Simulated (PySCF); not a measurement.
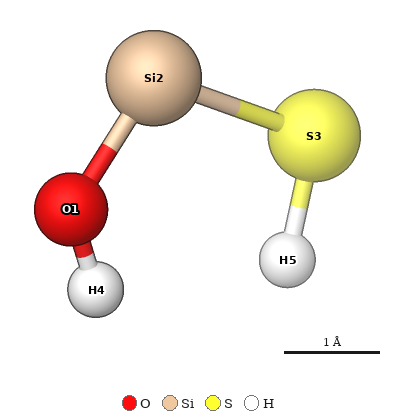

Figure 1. The structure as given in the input (ball-and-stick view, seen at a tilt; atoms are numbered from 1 in the order of the input).

# SiH$_{2}$SO: single-point calculation

SiH$_{2}$SO, SMILES O[Si]S, computed with RPA (PBE)/6-31G*, RKS (PySCF 2.14.0).

The geometry comes from this level: PBE0-D4/def2-TZVP.

### Output
```
PySCF version 2.14.0

[INPUT] num. atoms = 5
[INPUT] num. electrons = 40
[INPUT] charge = 0
[INPUT] spin (= nelec alpha-beta = 2S) = 0
[INPUT] symmetry False subgroup None
[INPUT] Mole.unit = angstrom
[INPUT] Symbol           X                Y                Z      unit          X                Y                Z       unit  Magmom
[INPUT]  1 O     -1.194700000000  -0.658900000000  -0.325800000000 AA   -2.257655801018  -1.245140543476  -0.615672771383 Bohr   0.0
[INPUT]  2 Si    -0.956800000000   0.951300000000  -0.079500000000 AA   -1.808089955984   1.797696462299  -0.150233226903 Bohr   0.0
[INPUT]  3 S      1.167700000000   1.118600000000   0.360300000000 AA    2.206633195655   2.113847642938   0.680868322681 Bohr   0.0
[INPUT]  4 H     -0.489400000000  -1.308100000000  -0.267200000000 AA   -0.924831965362  -2.471950743544  -0.504934820484 Bohr   0.0
[INPUT]  5 H      1.523000000000  -0.176500000000   0.270700000000 AA    2.878052887713  -0.333536660986   0.511548861920 Bohr   0.0

nuclear repulsion = 133.931581836101
number of shells = 26
number of NR pGTOs = 137
number of NR cGTOs = 54
basis = 6-31g*
ecp = {}

******** <class 'pyscf.dft.rks.RKS'> ********
method = RKS
initial guess = minao
damping factor = 0
level_shift factor = 0
DIIS = <class 'pyscf.scf.diis.CDIIS'>
diis_start_cycle = 1
diis_space = 8
diis_damp = 0
SCF conv_tol = 1e-10
SCF conv_tol_grad = None
SCF max_cycles = 50
direct_scf = True
direct_scf_tol = 1e-13
XC library pyscf.dft.libxc version 7.0.0
    S. Lehtola, C. Steigemann, M. J.T. Oliveira, and M. A.L. Marques.,  SoftwareX 7, 1–5 (2018)
XC functionals = pbe
    J. P. Perdew, K. Burke, and M. Ernzerhof.,  Phys. Rev. Lett. 77, 3865 (1996)
    J. P. Perdew, K. Burke, and M. Ernzerhof.,  Phys. Rev. Lett. 78, 1396 (1997)
    J. P. Perdew, K. Burke, and M. Ernzerhof.,  Phys. Rev. Lett. 77, 3865 (1996)
    J. P. Perdew, K. Burke, and M. Ernzerhof.,  Phys. Rev. Lett. 78, 1396 (1997)
radial grids:
    Treutler-Ahlrichs [JCP 102, 346 (1995); DOI:10.1063/1.469408] (M4) radial grids

becke partition: Becke, JCP 88, 2547 (1988); DOI:10.1063/1.454033
pruning grids: <function nwchem_prune>
grids dens level: 4
symmetrized grids: False
atomic radii adjust function: <function treutler_atomic_radii_adjust>
small_rho_cutoff = 0
Set gradient conv threshold to 1e-05
Initial guess from minao.
tot grids = 117288
init E= -763.863563144912
  HOMO = -0.245586930693533  LUMO = -0.107552116748119  gap/eV = 3.75612
cycle= 1 E= -763.557955980395  delta_E= 0.306  |g|= 0.82  |ddm|= 2.27
  HOMO = -0.12957419018625  LUMO = -0.028003347959209  gap/eV = 2.76388
cycle= 2 E= -762.471798220379  delta_E= 1.09  |g|= 2.26  |ddm|= 2.23
  HOMO = -0.199865856502346  LUMO = -0.0780240490709483  gap/eV = 3.31548
cycle= 3 E= -763.655284465023  delta_E= -1.18  |g|= 0.331  |ddm|= 1.92
  HOMO = -0.217154639041253  LUMO = -0.0827764411289884  gap/eV = 3.65662
cycle= 4 E= -763.686610941131  delta_E= -0.0313  |g|= 0.168  |ddm|= 0.737
  HOMO = -0.225333505020231  LUMO = -0.0921585301988785  gap/eV = 3.62388
cycle= 5 E= -763.696943227649  delta_E= -0.0103  |g|= 0.0468  |ddm|= 0.327
  HOMO = -0.219258291399595  LUMO = -0.0868812420195724  gap/eV = 3.60216
cycle= 6 E= -763.697723749401  delta_E= -0.000781  |g|= 0.0115  |ddm|= 0.0943
  HOMO = -0.219650268016645  LUMO = -0.0876685571408169  gap/eV = 3.59141
cycle= 7 E= -763.697773732364  delta_E= -5e-05  |g|= 0.00237  |ddm|= 0.02
  HOMO = -0.219654126564622  LUMO = -0.0876623847311024  gap/eV = 3.59168
cycle= 8 E= -763.697775450571  delta_E= -1.72e-06  |g|= 0.000399  |ddm|= 0.0037
  HOMO = -0.219653671955983  LUMO = -0.0876476026519968  gap/eV = 3.59207
cycle= 9 E= -763.697775529556  delta_E= -7.9e-08  |g|= 6.71e-05  |ddm|= 0.00106
  HOMO = -0.219648265366537  LUMO = -0.0876401477809883  gap/eV = 3.59212
cycle= 10 E= -763.697775531416  delta_E= -1.86e-09  |g|= 2.16e-05  |ddm|= 0.000164
  HOMO = -0.219650150588911  LUMO = -0.0876429453959044  gap/eV = 3.59210
cycle= 11 E= -763.697775531604  delta_E= -1.88e-10  |g|= 4.63e-06  |ddm|= 3.73e-05
  HOMO = -0.219649957377354  LUMO = -0.0876428040604043  gap/eV = 3.59210
cycle= 12 E= -763.697775531611  delta_E= -7.5e-12  |g|= 4.06e-07  |ddm|= 6.72e-06
  HOMO = -0.219649912445921  LUMO = -0.0876427743264365  gap/eV = 3.59210
```

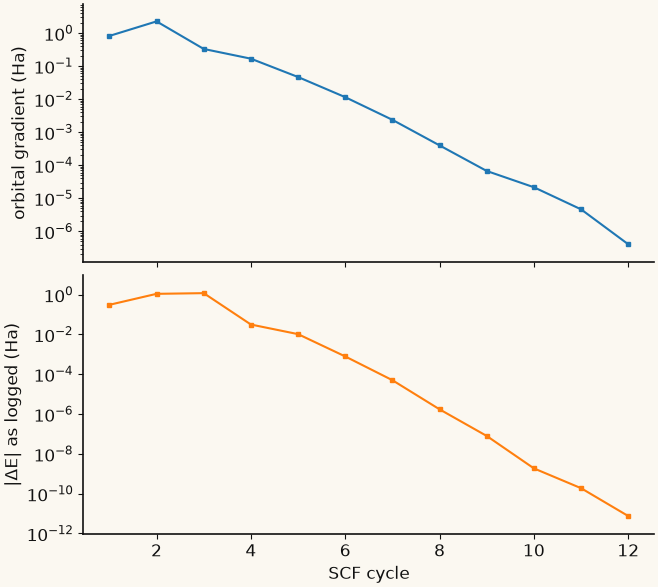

Figure 2. Convergence of the self-consistent field: orbital gradient and size of the energy change against the SCF cycle. The residual comes down, with one marked jump up, by a factor of about 3, at step 2.

```
Extra cycle  E= -763.697775531611  delta_E=    0  |g|= 5.69e-07  |ddm|= 1.54e-06
converged SCF energy = -763.697775531611
Default auxbasis cc-pvdz-ri is used for O 6-31g*
Default auxbasis cc-pvdz-ri is used for S 6-31g*
Default auxbasis cc-pvdz-ri is used for H 6-31g*
Default auxbasis cc-pvdz-ri is used for Si 6-31g*

******** <class 'pyscf.gw.rpa.RPA'> ********
method = RPA
nocc = 9  nmo = 43
frozen orbitals = 11
mem_avail = 1661.48  mem_blk = 0.02  auxlen = 236

******** <class 'pyscf.df.df.DF'> ********
auxbasis = auxmol.basis = {'O': 'cc-pvdz-ri', 'S': 'cc-pvdz-ri', 'H': 'cc-pvdz-ri', 'Si': 'cc-pvdz-ri'}
Lowest orbital energy difference:  1.3201e-01
E(RPA) = -763.075784068099  E_corr = -0.602401941762637  E_hf = -762.473382126336
total energy: -763.05643159 hartree
```

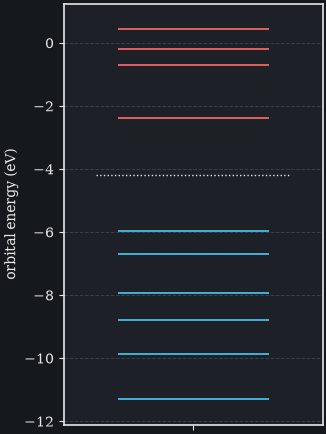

Figure 3. Orbital energies near the frontier (SCF reference); the dotted line parts filled from empty levels, and levels within 0.02 eV of each other stand side by side. Highest filled −5.98 eV, lowest empty −2.38 eV, 3.60 eV apart.

This output came from the following input.

### Input (input.py)
```python
from pyscf import gto, dft
from pyscf.gw.rpa import RPA

system = gto.M(
    atom=[
    ('O', (-1.194700, -0.658900, -0.325800)),
    ('Si', (-0.956800, 0.951300, -0.079500)),
    ('S', (1.167700, 1.118600, 0.360300)),
    ('H', (-0.489400, -1.308100, -0.267200)),
    ('H', (1.523000, -0.176500, 0.270700)),
],
    basis='6-31g*',
    max_memory=1860,
    spin=0,
    verbose=4,
)

mf = dft.RKS(system, xc='pbe')
mf.grids.level = 4
mf.conv_tol = 1e-10
mf.kernel()
if not mf.converged:
    mf = mf.newton().run(mf.mo_coeff, mf.mo_occ)

rpa = RPA(mf, frozen=11)
rpa.kernel()
e_exx = mf.to_hf().energy_tot(mf.make_rdm1())
e_tot = e_exx + rpa.e_corr
print(f'total energy: {e_tot:.8f} hartree')
```

Launch command:
```bash
OMP_NUM_THREADS=1 python input.py
```

### Key numbers

```tsv
quantity	value
outcome	converged
total energy	−763.056432 hartree
SCF energy	−763.697776 hartree
correlation energy	−0.602402 hartree
basis functions	54
HOMO of the SCF reference	−5.98 eV
LUMO of the SCF reference	−2.38 eV
hardware	1 thread of Arm Neoverse V1, 24 GiB of memory available, shared host
wall time	6 s
peak memory	0.29 GiB
```
